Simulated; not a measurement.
**SiNH (singlet): one geometry, many settings at a displaced geometry (v1)**

Aim: run SiNH (singlet) at one geometry under a spread of methods and options, and see what each costs and gives.

The runs use an electronic-structure code, Gaussian basis; the settings change from run to run.

11 further runs of the same task are left out: 3 for a known fault of the program, 2 that didn't finish, 6 set aside as unsound or not needed.

## 1. What is computed

The geometry is a PBE0/def2-TZVP stationary point (not a proven minimum) with its atoms shifted at random (size 0.040 Å).

3 atoms, charge 0, spin multiplicity 1.

Atoms are counted from 1 here; the program's logs count them from 0.

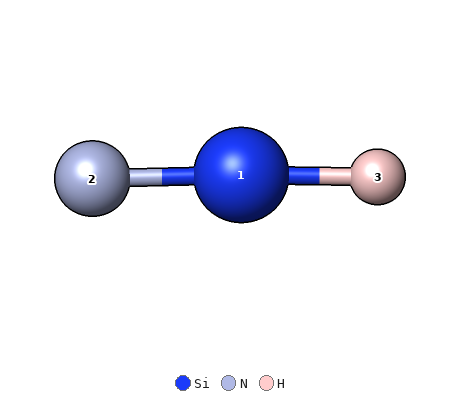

The geometry (silicon blue, nitrogen light blue, hydrogen pink); atoms are numbered from 1 in the order of the file.

## 2. CISD/cc-pVTZ

Input file in.yaml:

```yaml
crystal:
  periodic: [false, false, false]
  atoms:
    - {symbol: Si, position_ang: [-0.015433, -0.009008, 0.044901]}
    - {symbol: N, position_ang: [-0.016266, -0.025151, -1.523187]}
    - {symbol: H, position_ang: [0.031698, 0.034159, 1.478286]}
basis:
  gaussian: {orbitals: cc-pVTZ}
correlation: {active_space: {ras: {orbitals: [5, 0, 67], electrons: 10, max_holes: 2, max_particles: 2}, fixed_orbitals: true}}
```

The run is started by

```bash
$ dft run in.yaml --threads 1 --pin off --events-out ev --progress --plain --max-ram 2393MiB
```

The program printed:

```text
Functional definition: HF
  name "HF"
  cite "Fock, Z. Phys. 61, 126 (1930) doi:10.1007/BF01340294"
  parent pbe
  exchange = exact_x
  correlation = 0
464 factors; integrals over basis functions are off by at most 1.6e-3 eV
mean field evaluation 1: about -9348.8794 eV, gradient 5.2e1 eV
mean field evaluation 2: about -9348.8889 eV, gradient 5.2e1 eV
mean field evaluation 4: about -9355.8963 eV, gradient 5.1e0 eV
mean field evaluation 8: about -9356.0430 eV, gradient 2.9e-1 eV
mean field -9356.04464863 eV, -343.8282990825 hartree, gradient 2.5e-6 eV, S^2 0.000000; 0 other end points of the search recorded, 0 dependent functions left out
reference -9356.04464863 eV, -343.8282990825 hartree; 11, 11 occupied and 67, 67 virtual orbitals, 464 factors
state -9364.53543376 eV, -344.1403296807 hartree
Total energy: -9364.53543376 eV, -344.1403296807 hartree
```

Run time: 2.9 s. Hardware: 1 thread of Arm Neoverse V1, shared host.

From the report: 80,980 determinants.

## 3. CCSDT on RHF/6-31G

Input file in.yaml:

```yaml
crystal:
  periodic: [false, false, false]
  atoms:
    - {symbol: Si, position_ang: [-0.015433, -0.009008, 0.044901]}
    - {symbol: N, position_ang: [-0.016266, -0.025151, -1.523187]}
    - {symbol: H, position_ang: [0.031698, 0.034159, 1.478286]}
basis:
  gaussian: {orbitals: 6-31G, point_charges: [{charge: -1.00, position_ang: [3.834, -0.800, 0.744]}]}
magnetization: {spin_polarized: false}
correlation: {method: ccsdt, electrons: all}
scf: {lower_state_search: light}
```

The command is unchanged.

The program printed, shortened:

```text
Functional definition: HF
  name "HF"
  cite "Fock, Z. Phys. 61, 126 (1930) doi:10.1007/BF01340294"
  parent pbe
[...]
506 factors; integrals over basis functions are off by at most 6.3e-8 eV
[...]
mean field -9353.47856186 eV, -343.7339971330 hartree, gradient 2.0e-6 eV, S^2 0.000000; 0 other end points of the search recorded, 0 dependent functions left out; unrestricted orbitals would lower it
reference -9353.47856186 eV, -343.7339971330 hartree; 11, 11 occupied and 13, 13 virtual orbitals, 506 factors
second order -6.37626713 eV of doubles, -0.00000000 eV of singles
cycle   1  -5.30038680 eV  change     1.1e0 eV  update   1.8e-1
[...]
cycle  16  -6.33053839 eV  change    2.0e-6 eV  update   8.4e-7
Total energy: -9359.80910025 eV, -343.9666401276 hartree
```

Wall time 2.6 s (1 thread of Arm Neoverse V1, shared host).

From the report: correlation -6.3305 eV; T1 0.017; largest double amplitude 0.13.

## 4. FCI/STO-3G

Input file in.yaml:

```yaml
crystal:
  periodic: [false, false, false]
  atoms:
    - {symbol: Si, position_ang: [-0.015433, -0.009008, 0.044901]}
    - {symbol: N, position_ang: [-0.016266, -0.025151, -1.523187]}
    - {symbol: H, position_ang: [0.031698, 0.034159, 1.478286]}
basis:
  gaussian: {orbitals: STO-3G}
correlation: {method: fci, electrons: outside_noble_gas}
scf: {lower_state_search: light}
```

The command is unchanged.

The program printed, shortened:

```text
Functional definition: HF
  name "HF"
  cite "Fock, Z. Phys. 61, 126 (1930) doi:10.1007/BF01340294"
  parent pbe
[...]
242 factors; integrals over basis functions are off by at most 2.3e-8 eV
[...]
mean field -9244.32728473 eV, -339.7227616836 hartree, gradient 1.9e-6 eV, S^2 0.000000; 0 other end points of the search recorded, 0 dependent functions left out; unrestricted orbitals would lower it
[...]
unrestricted determinant -9245.59455245 eV, -339.7693329136 hartree, S^2 1.2228
6 core orbitals not correlated: weight in the atoms' cores, before any rotation towards them, 0.999 or more for the frozen orbitals, at most 0.000 for the correlated occupied ones
reference -9244.32728473 eV, -339.7227616836 hartree; 5, 5 occupied and 4, 4 virtual orbitals, 242 factors
state -9249.94411246 eV, -339.9291762955 hartree
Total energy: -9249.94411246 eV, -339.9291762955 hartree
```

It took 0.39 s on 1 thread of Arm Neoverse V1, shared host.

From the report: 8,036 determinants, symmetry A'.

## 5. CISD/aug-cc-pVDZ

Changes to in.yaml since step 4:

```diff
@@ -7,4 +7,6 @@
 basis:
-  gaussian: {orbitals: STO-3G}
-correlation: {method: fci, electrons: outside_noble_gas}
+  gaussian: {orbitals: aug-cc-pVDZ}
+correlation: {active_space: {ras: {orbitals: [5, 0, 48], electrons: 10, max_holes: 2, max_particles: 2}, fixed_orbitals: true}}
+accuracy: high
 scf: {lower_state_search: light}
+output: {forces: true}
```

Same command.

The program printed, shortened:

```text
Functional definition: HF
  name "HF"
  cite "Fock, Z. Phys. 61, 126 (1930) doi:10.1007/BF01340294"
  parent pbe
[...]
1041 factors; integrals over basis functions are off by at most 3.3e-9 eV
[...]
mean field -9355.40070477 eV, -343.8046345819 hartree, gradient 2.0e-8 eV, S^2 0.000000; 0 other end points of the search recorded, 0 dependent functions left out
reference -9355.40070477 eV, -343.8046345819 hartree; 11, 11 occupied and 48, 48 virtual orbitals, 1041 factors
state -9362.94564046 eV, -344.0819058543 hartree
[...]
Total energy: -9362.94564046 eV, -344.0819058543 hartree
Atom 0 at    -0.015433    -0.009008     0.044901 Å, force    -0.014561    -0.013200    -0.429209 eV/Å
Atom 1 at    -0.016266    -0.025151    -1.523187 Å, force    -0.008194    -0.010266    -0.526167 eV/Å
Atom 2 at     0.031698     0.034159     1.478286 Å, force     0.022755     0.023466     0.955376 eV/Å
Dipole moment:     0.007653     0.014939     1.028206 e Å
```

Run time: 4.7 s. Hardware: 1 thread of Arm Neoverse V1, shared host; peak memory 0.33 GiB.

From the report: 42,109 determinants.

## 6. MP2 on UHF/def2-mTZVP

Input file in.yaml:

```yaml
crystal:
  periodic: [false, false, false]
  atoms:
    - {symbol: Si, position_ang: [-0.015433, -0.009008, 0.044901]}
    - {symbol: N, position_ang: [-0.016266, -0.025151, -1.523187]}
    - {symbol: H, position_ang: [0.031698, 0.034159, 1.478286]}
basis:
  gaussian: {orbitals: def2-mTZVP, fitting: {mean_field: def2-universal-jkfit}}
magnetization: {spin_polarized: true, initial_magnetization: 0}
correlation: {method: mp2, electrons: valence}
output: {forces: true}
```

The command is unchanged.

The program printed, shortened:

```text
Functional definition: HF
  name "HF"
  cite "Fock, Z. Phys. 61, 126 (1930) doi:10.1007/BF01340294"
  parent pbe
[...]
223 factors; integrals over basis functions are off by at most 5.0e-1 eV
[...]
mean field -9356.31026389 eV, -343.8380602631 hartree, gradient 2.5e-6 eV, S^2 1.037732; 16 other end points of the search recorded, 0 dependent functions left out
6 core orbitals not correlated: weight in the atoms' cores, before any rotation towards them, 1.000 or more for the frozen orbitals, at most 0.000 for the correlated occupied ones
reference -9356.31026389 eV, -343.8380602631 hartree; 5, 5 occupied and 33, 33 virtual orbitals, 223 factors
second order -5.75884704 eV of doubles, -0.00000000 eV of singles
[...]
Total energy: -9362.06911093 eV, -344.0496939882 hartree
Atom 0 at    -0.015433    -0.009008     0.044901 Å, force     0.220502     0.103149    -3.205116 eV/Å
Atom 1 at    -0.016266    -0.025151    -1.523187 Å, force    -0.117572    -0.048293     2.381665 eV/Å
Atom 2 at     0.031698     0.034159     1.478286 Å, force    -0.102929    -0.054856     0.823452 eV/Å
Dipole moment:    -0.016487     0.001907     1.204628 e Å
```

It took 1.7 s on 1 thread of Arm Neoverse V1, shared host.

From the report: ⟨S²⟩ of the determinant 1.038 (pure singlet: 0.00). The determinant is far from a pure spin state, so its energy mixes those of several spin states (harmless only where they are near-degenerate, as at dissociation).

## 7. CCSD on RHF/cc-pVTZ

Input file in.yaml:

```yaml
crystal:
  periodic: [false, false, false]
  atoms:
    - {symbol: Si, position_ang: [-0.015433, -0.009008, 0.044901]}
    - {symbol: N, position_ang: [-0.016266, -0.025151, -1.523187]}
    - {symbol: H, position_ang: [0.031698, 0.034159, 1.478286]}
basis:
  gaussian: {orbitals: cc-pVTZ}
magnetization: {spin_polarized: false}
correlation: {method: ccsd, electrons: outside_noble_gas}
output: {forces: true}
```

Same command.

The program printed, shortened:

```text
Functional definition: HF
  name "HF"
  cite "Fock, Z. Phys. 61, 126 (1930) doi:10.1007/BF01340294"
  parent pbe
[...]
464 factors; integrals over basis functions are off by at most 1.6e-3 eV
[...]
mean field -9356.04464863 eV, -343.8282990825 hartree, gradient 2.5e-6 eV, S^2 0.000000; 0 other end points of the search recorded, 0 dependent functions left out; unrestricted orbitals would lower it
6 core orbitals not correlated: weight in the atoms' cores, before any rotation towards them, 1.000 or more for the frozen orbitals, at most 0.000 for the correlated occupied ones
reference -9356.04464863 eV, -343.8282990825 hartree; 5, 5 occupied and 67, 67 virtual orbitals, 464 factors
second order -9.61656719 eV of doubles, -0.00000000 eV of singles
cycle   1  -8.61323267 eV  change     1.0e0 eV  update   1.8e-1
[...]
cycle  14  -9.40020363 eV  change   -1.9e-6 eV  update   1.1e-6
WARN: the results are in doubt because among natural orbitals full CI differs from the method by -0.145 eV
[...]
Total energy: -9365.44485226 eV, -344.1737501942 hartree
Atom 0 at    -0.015433    -0.009008     0.044901 Å, force    -0.025483    -0.021685    -0.609049 eV/Å
Atom 1 at    -0.016266    -0.025151    -1.523187 Å, force    -0.001865    -0.003932    -0.279798 eV/Å
Atom 2 at     0.031698     0.034159     1.478286 Å, force     0.027348     0.025617     0.888847 eV/Å
Dipole moment:     0.008093     0.014203     0.927308 e Å
In doubt: among natural orbitals full CI differs from the method by -0.145 eV
```

Wall time 3.7 s (1 thread of Arm Neoverse V1, shared host).

From the report: correlation -9.4002 eV; T1 0.033; largest double amplitude 0.11. The program marks this result as in doubt; its last lines say why.

## 8. BCCD/STO-3G

Input file in.yaml:

```yaml
crystal:
  periodic: [false, false, false]
  atoms:
    - {symbol: Si, position_ang: [-0.015433, -0.009008, 0.044901]}
    - {symbol: N, position_ang: [-0.016266, -0.025151, -1.523187]}
    - {symbol: H, position_ang: [0.031698, 0.034159, 1.478286]}
basis:
  gaussian: {orbitals: STO-3G, fitting: {mean_field: def2-universal-jkfit}}
magnetization: {spin_polarized: true, initial_magnetization: 0}
hamiltonian: {xc: {name: r2SCAN}}
correlation: {method: bccd, electrons: outside_noble_gas}
accuracy: high
scf: {lower_state_search: off}
```

Launched as before.

The program printed, shortened:

```text
Functional definition: r2SCAN
  name "r2SCAN"
  cite "Furness, Kaplan, Ning, Perdew & Sun, J. Phys. Chem. Lett. 11, 8208 (2020) doi:10.1021/acs.jpclett.0c02405"
  cite "Furness, Kaplan, Ning, Perdew & Sun, J. Phys. Chem. Lett. 11, 9248 (2020) doi:10.1021/acs.jpclett.0c03077"
  parent r2scan
[...]
223 factors; integrals over basis functions are off by at most 7.5e-3 eV
[...]
mean field -9267.50289015 eV, -340.5744494740 hartree, gradient 7.9e-8 eV, S^2 0.000000; 0 other end points of the search recorded, 0 dependent functions left out
6 core orbitals not correlated: weight in the atoms' cores, before any rotation towards them, 0.999 or more for the frozen orbitals, at most 0.000 for the correlated occupied ones
reference -9244.07895338 eV, -339.7136356750 hartree; 5, 5 occupied and 4, 4 virtual orbitals, 223 factors
second order -6.04916237 eV of doubles, -0.18793503 eV of singles
cycle   1  -4.05342201 eV  change     2.1e0 eV  update   2.4e-1
[...]
cycle  23  -5.49211546 eV  change   6.4e-10 eV  update  4.1e-10
Total energy: -9249.57106884 eV, -339.9154671954 hartree
Checks for a lower state left out: stability, starts, cluster_reference, orbital_swaps, neighbouring_geometries, increment
```

It took 2.1 s on 1 thread of Arm Neoverse V1, shared host.

From the report: ⟨S²⟩ of the determinant 0.000 (pure singlet: 0.00); correlation -5.4921 eV; largest double amplitude 0.19.

## 9. CCSD(T) on RHF/def2-SVP

Input file in.yaml:

```yaml
crystal:
  periodic: [false, false, false]
  atoms:
    - {symbol: Si, position_ang: [-0.015433, -0.009008, 0.044901]}
    - {symbol: N, position_ang: [-0.016266, -0.025151, -1.523187]}
    - {symbol: H, position_ang: [0.031698, 0.034159, 1.478286]}
basis:
  gaussian: {orbitals: def2-SVP}
magnetization: {spin_polarized: false}
correlation: {method: ccsd_t, electrons: outside_noble_gas}
scf: {omitted_lower_state_checks: [cluster_reference]}
```

Same command.

The program printed, shortened:

```text
Functional definition: HF
  name "HF"
  cite "Fock, Z. Phys. 61, 126 (1930) doi:10.1007/BF01340294"
  parent pbe
[...]
357 factors; integrals over basis functions are off by at most 1.4e-3 eV
[...]
mean field -9351.32861466 eV, -343.6549880306 hartree, gradient 1.7e-6 eV, S^2 0.000000; 0 other end points of the search recorded, 0 dependent functions left out; unrestricted orbitals would lower it
6 core orbitals not correlated: weight in the atoms' cores, before any rotation towards them, 1.000 or more for the frozen orbitals, at most 0.000 for the correlated occupied ones
reference -9351.32861466 eV, -343.6549880306 hartree; 5, 5 occupied and 26, 26 virtual orbitals, 357 factors
second order -8.14339975 eV of doubles, -0.00000000 eV of singles
cycle   1  -7.29702389 eV  change    8.5e-1 eV  update   1.8e-1
[...]
cycle  12  -8.06074305 eV  change    3.8e-6 eV  update   5.3e-6
perturbative correction -0.52816152 eV, -0.0194095780 hartree
Total energy: -9359.91751924 eV, -343.9706244519 hartree
Checks for a lower state left out: cluster_reference
```

Wall time 0.33 s (1 thread of Arm Neoverse V1, shared host).

From the report: correlation -8.5889 eV; T1 0.034; largest double amplitude 0.13.

## 10. HF/6-31G

Input file in.yaml:

```yaml
crystal:
  periodic: [false, false, false]
  atoms:
    - {symbol: Si, position_ang: [-0.015433, -0.009008, 0.044901]}
    - {symbol: N, position_ang: [-0.016266, -0.025151, -1.523187]}
    - {symbol: H, position_ang: [0.031698, 0.034159, 1.478286]}
basis:
  gaussian: {orbitals: 6-31G}
magnetization: {spin_polarized: true, initial_magnetization: 0}
hamiltonian: {xc: hf}
output: {forces: true, orbitals: {seedname: orbitals}}
```

Same command.

The program printed, shortened:

```text
Functional definition: HF
  name "HF"
  cite "Fock, Z. Phys. 61, 126 (1930) doi:10.1007/BF01340294"
  parent pbe
[...]
304 factors; integrals over basis functions are off by at most 1.4e-4 eV
[...]
mean field -9353.87074571 eV, -343.7484096235 hartree, gradient 2.4e-5 eV, S^2 1.099051; 7 other end points of the search recorded, 0 dependent functions left out
[...]
reference -9353.87074571 eV, -343.7484096235 hartree; 11, 11 occupied and 13, 13 virtual orbitals, 304 factors
Total energy: -9353.87074571 eV, -343.7484096235 hartree
Atom 0 at    -0.015433    -0.009008     0.044901 Å, force    -0.161637    -0.048327     5.086519 eV/Å
Atom 1 at    -0.016266    -0.025151    -1.523187 Å, force     0.065652    -0.016802    -5.720329 eV/Å
Atom 2 at     0.031698     0.034159     1.478286 Å, force     0.095986     0.065129     0.633810 eV/Å
Dipole moment:     0.026319     0.023644     0.754179 e Å
```

It took 0.42 s on 1 thread of Arm Neoverse V1, shared host.

From the report: ⟨S²⟩ of the determinant 1.099 (pure singlet: 0.00). The determinant is far from a pure spin state, so its energy mixes those of several spin states (harmless only where they are near-degenerate, as at dissociation).

## 11. All runs side by side

 † marks a result that the program doubts.

```csv
level,correlated,functions,energy (eV),time
CISD/cc-pVTZ,outside noble gas,78,-9364.5354,2.9 s
CCSDT on RHF/6-31G (beside a point charge),all,24,-9359.8091,2.6 s
FCI/STO-3G,outside noble gas,15,-9249.9441,0.39 s
CISD/aug-cc-pVDZ,valence,59,-9362.9456,4.7 s
MP2 on UHF/def2-mTZVP,valence,44,-9362.0691,1.7 s
CCSD on RHF/cc-pVTZ †,outside noble gas,78,-9365.4449,3.7 s
BCCD/STO-3G (on r2SCAN orbitals),outside noble gas,15,-9249.5711,2.1 s
CCSD(T) on RHF/def2-SVP,outside noble gas,37,-9359.9175,0.33 s
HF/6-31G,,24,-9353.8707,0.42 s
```

## 12. Outcome

```
quantity                            value
    runs                                9
quickest  CCSD(T) on RHF/def2-SVP, 0.33 s
 slowest          CISD/aug-cc-pVDZ, 4.7 s
```

In words: Total energies in different bases, with other cores or another treatment of relativity can't be set against each other. CISD/aug-cc-pVDZ took 14 times as long as CCSD(T) on RHF/def2-SVP; the jobs differ in more than the method.
